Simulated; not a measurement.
# Cost against accuracy in the optics of CdF2

How far do the settings move the optical read-outs of CdF2?

Main program and level: unnamed code; DFT, PBE, plane-wave PAW, default files, scalar-relativistic, independent-particle optical response without local fields.

## (1) Set-up

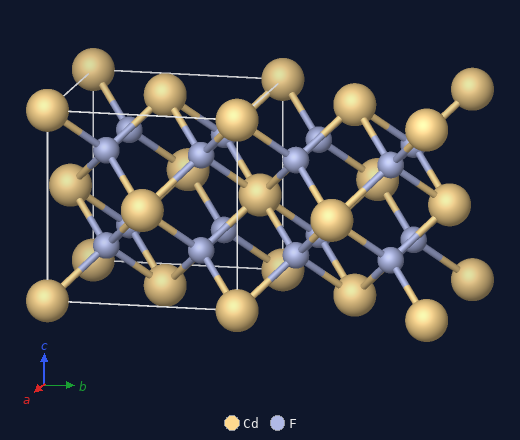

The starting structure, seen slightly off an axis (cadmium orange, fluorine light blue). 1×2×1 cells are drawn. This picture shows the conventional cell, with its axes. Some periodic images of atoms are drawn too.

## (2) Spectrum

With the density converged, the vertical transitions are summed over the zone.

File input.yaml:

```yaml
crystal:
  lattice:
    - [0.0, 2.694, 2.694]
    - [2.694, 0.0, 2.694]
    - [2.694, 2.694, 0.0]
  atoms:
    - { symbol: Cd, position: [0.0, 0.0, 0.0] }
    - { symbol: F, position: [0.75, 0.75, 0.75] }
    - { symbol: F, position: [0.25, 0.25, 0.25] }
kpoints:
  mp_grid: { grid: [7, 7, 7] }
scf:
  occupations: { method: fixed }
hamiltonian:
  xc: pbe
  pseudopotentials: { kind: paw }
output:
  optics:
    e_range: [0, 20]
    de: 0.05
    sigma: 0.15
    nscf_kmesh: { grid: [8, 8, 8] }
    bands: { spectra_wanted_up_to: 20 }
```

Launch:

```sh
> dft run input.yaml --threads 4 --pin off --max-ram 8192MiB --backend cpu --events-out ev --progress --plain --runs-dir out
```

Numbers of over 12 decimals in the logs are rounded to 6 here.

The program printed:

```text
[...]
Crystal: 3 atoms, lattice volume = 39.104 Å³
Basis set: ecut = 420 eV, 749 PW (Γ)
Bands: 21, of which v1, the nominal top of the filled ones, is band 17 counted from 1 (16 counted from 0)
[...]
Space group: Fm-3m (ITA 225), of the structure as read, at distance tolerance 3.4e-5 Å
k-points: 20 of 343
[...]
preconditioner: auto → none  [insulator: Δε(μ)=3.159 eV  Ē_g=16.577 eV  n_scr=14 (ndim 8)  ℏωp=30.3 eV  f_vac=0.125  ε∞_Penn≈4.3]
[...]
SCF 1 converged in 8 iterations: F = -9872.135558 eV  dr2 = 1.68e-12
[...]
SCF converged after 8 iterations
Free energy (F): -9872.135558 eV
[...]
Fermi energy:    6.384815 eV
[...]
(head of the table of spectra)
# eps_inf(xx yy zz) = 2.945628 2.945628 2.945628
# eps_inf_bands = all
# eps_inf_summed_bands(xx yy zz) = 2.787045 2.787045 2.787045
# eps_inf_completed(xx yy zz) = 2.945628 2.945628 2.945628
# k_sum = mesh_cells
# eps2_relative_error = 0.0009
# eps_inf_relative_error = 0.0041
# f_sum_n_eff(xx yy zz) = 14.661253 14.661253 14.661253 of n_electrons = 34.000000
# f_sum_n_eff_momentum_only(xx yy zz) = 9.575014 9.575014 9.575014
# n_bands = 36
# n_bands_set_by = photon_energy
# valid_up_to_ev = 32.321609
# evaluated_top_ev = 137.350000
# all_electron_strengths = true
# band_completion = completed
# lanczos_steps = 7
# wanted_up_to_ev = 20.000000
# change_inside_cells = 0.0008 (estimated)
```

Run time: 3.1 s. Hardware: 4 threads of Intel Xeon 6975P-C (Granite Rapids), shared host; peak memory 0.7 GiB.

Read-outs, printed or worked out from the files:

- electronic dielectric constant ε∞, mean over x, y and z (by symmetry where fewer were run): 2.946
- absorption onset, first axis (α over 10⁴ cm⁻¹, or the direct gap if that lies higher): 3.844 eV
- main peak of Im epsilon, first axis: 10.29 eV
- centre of weight of the strongest loss peak in the window: 16.64 eV
- photocurrent from vertical transitions in a film 500 nm thick on a perfect mirror (two passes), AM1.5G, no front reflection, all carriers collected: 0.1254 mA/cm²
- least direct gap on the mesh: 3.598 eV
- bands summed: 36
- spectra valid up to: 32.32 eV
- program's estimate of the k-sum error in Im epsilon: 0.09 %
- electrons in the f-sum: 14.66

The Im ε, any direction has structure finer than the step of the table below, so its rows give means over 1 eV, whole bins alone (the curve runs from 0 to 20 eV). Peaks (eV: height): 10.3: 3.16, 12.4: 2.82, 13.8: 2.89, 17.6: 1.44.

Im ε, any direction against photon energy; means over each step:

| photon energy (eV) | Im ε, any direction |
| --- | --- |
| 3 | 1.5e-4 |
| 4 | 0.330 |
| 5 | 1.09 |
| 6 | 1.29 |
| 7 | 1.33 |
| 8 | 1.16 |
| 9 | 1.23 |
| 10 | 2.26 |
| 11 | 1.46 |
| 12 | 1.75 |
| 13 | 1.85 |
| 14 | 2.66 |
| 15 | 1.85 |
| 16 | 1.13 |
| 17 | 0.873 |
| 18 | 1.15 |
| 19 | 0.801 |

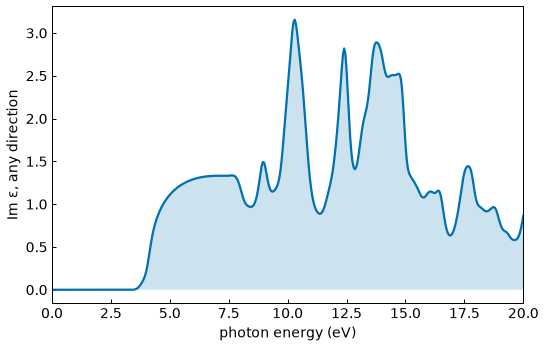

Im ε, any direction against photon energy.

## (3) Spin-orbit coupling

Spin-orbit coupling splits p, d and f bands, most on heavy atoms, and doubles the states to solve for.

This step: DFT, PBE, plane-wave PAW, default files, with spin-orbit coupling, independent-particle optical response without local fields.

input.yaml, as its differences from that of step 2:

```diff
@@ -15,3 +15,6 @@
   xc: pbe
-  pseudopotentials: { kind: paw }
+  pseudopotentials: { kind: paw_fr }
+magnetization:
+  noncollinear: true
+  spin_orbit: true
 output:
```

The program printed:

```text
[...]
Crystal: 3 atoms, lattice volume = 39.104 Å³
Basis set: ecut = 420 eV, 749 PW (Γ)
Bands: 42, of which v1, the nominal top of the filled ones, is band 34 counted from 1 (33 counted from 0)
[...]
k-points: 20 of 343
[...]
SCF 1 converged in 9 iterations: F = -9874.821314 eV  dr2 = 3.59e-12
[...]
SCF converged after 9 iterations
Magnetization: |M| = 0.0000 μB,  M = (+0.0000, +0.0000, +0.0000) μB
[...]
Free energy (F): -9874.821314 eV
[...]
Fermi energy:    6.390646 eV
[...]
(head of the table of spectra)
# eps_inf(xx yy zz) = 2.948569 2.948569 2.948569
# eps_inf_bands = all
# eps_inf_summed_bands(xx yy zz) = 2.781889 2.781889 2.781889
# eps_inf_completed(xx yy zz) = 2.948569 2.948569 2.948569
# k_sum = mesh_cells
# eps2_relative_error = 0.0009
# eps_inf_relative_error = 0.0042
# f_sum_n_eff(xx yy zz) = 14.348342 14.348342 14.348342 of n_electrons = 34.000000
# f_sum_n_eff_momentum_only(xx yy zz) = 9.427721 9.427721 9.427721
# n_bands = 71
# n_bands_set_by = photon_energy
# valid_up_to_ev = 32.285923
# evaluated_top_ev = 137.250000
# all_electron_strengths = true
# band_completion = completed
# lanczos_steps = 7
# wanted_up_to_ev = 20.000000
# change_inside_cells = 0.0009 (estimated)
```

It took 16 s on 4 threads; peak memory 1.2 GiB; 61 s of CPU time.

Read-outs, printed or worked out from the files:

| Quantity | Value |
| --- | --- |
| electronic dielectric constant ε∞, mean over x, y and z (by symmetry where fewer were run) | 2.949 |
| absorption onset, first axis (α over 10⁴ cm⁻¹, or the direct gap if that lies higher) | 3.840 eV |
| main peak of Im epsilon, first axis | 10.27 eV |
| centre of weight of the strongest loss peak in the window | 16.58 eV |
| photocurrent from vertical transitions in a film 500 nm thick on a perfect mirror (two passes), AM1.5G, no front reflection, all carriers collected | 0.1403 mA/cm² |
| least direct gap on the mesh | 3.513 eV |
| bands summed | 71 |
| spectra valid up to | 32.29 eV |
| electrons in the f-sum | 14.35 |

The Im ε has structure finer than the step of the table below, so its rows give means over 1 eV, whole bins alone (the curve runs from 0 to 20 eV). Peaks (eV: height): base run 10.3: 3.16, 12.4: 2.82, 13.8: 2.89, 17.6: 1.44; spin-orbit coupling 10.2: 3.14, 12.4: 2.75, 13.8: 2.76, 17.5: 1.39.

The runs together. The Im ε by photon energy; means over each step:

| photon energy (eV) | base run | spin-orbit coupling |
| --- | --- | --- |
| 3 | 1.5e-4 | 2.6e-4 |
| 4 | 0.330 | 0.331 |
| 5 | 1.09 | 1.09 |
| 6 | 1.29 | 1.29 |
| 7 | 1.33 | 1.33 |
| 8 | 1.16 | 1.16 |
| 9 | 1.23 | 1.23 |
| 10 | 2.26 | 2.29 |
| 11 | 1.46 | 1.45 |
| 12 | 1.75 | 1.79 |
| 13 | 1.85 | 1.88 |
| 14 | 2.66 | 2.62 |
| 15 | 1.85 | 1.83 |
| 16 | 1.13 | 1.15 |
| 17 | 0.873 | 0.917 |
| 18 | 1.15 | 1.07 |
| 19 | 0.801 | 0.813 |

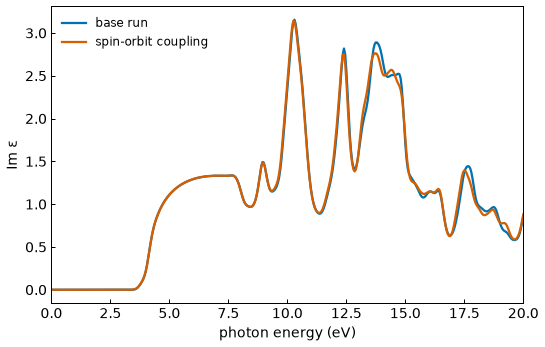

Im ε against photon energy.

ε∞ stays at 2.95, the least direct gap goes from 3.60 to 3.51 eV, the onset stays at 3.84 eV and the main peak stays at 10.3 eV, at 5.2 times the base run's time.

## (4) What came out

```yaml
electronic_dielectric_constant_eps_infinity_mean_over_x_y_and_z_by_symmetry_where_fewer_were_run_independent_particles: 2.95
absorption_onset_first_axis_alpha_over_1e4_cm_minus1_or_the_direct_gap_if_that_lies_higher: 3.84 eV
main_peak_of_im_epsilon_first_axis: 10.3 eV
centre_of_weight_of_the_strongest_loss_peak_in_the_window_first_axis: 16.6 eV
photocurrent_from_vertical_transitions_in_a_film_500_nm_thick_on_a_perfect_mirror_two_passes_am1p5g_no_front_reflection_all_carriers_collected: 0.125 mA/cm²
```

ε∞ changes by under 1 % in “spin-orbit coupling”. The absorption coefficient passes 10⁴ cm⁻¹ at 3.84 eV, in the ultraviolet, so the visible is passed. Excitons and phonon-assisted transitions are missing, and so are local fields; PBE gaps are as a rule too small, which pulls the onset down and ε∞ up. In the base run ε includes the program's bounded estimate of what the bands above those summed add.

[Logs are printed without paths, hosts, clocks, repeated set-up lines and the standing remarks that a program may print on its own settings, such as how far it seeks lower states.]

[Hosts, paths, dates, database ids (printed as entryN), source tags and the programs' standing remarks are cut or masked in the printed files.]
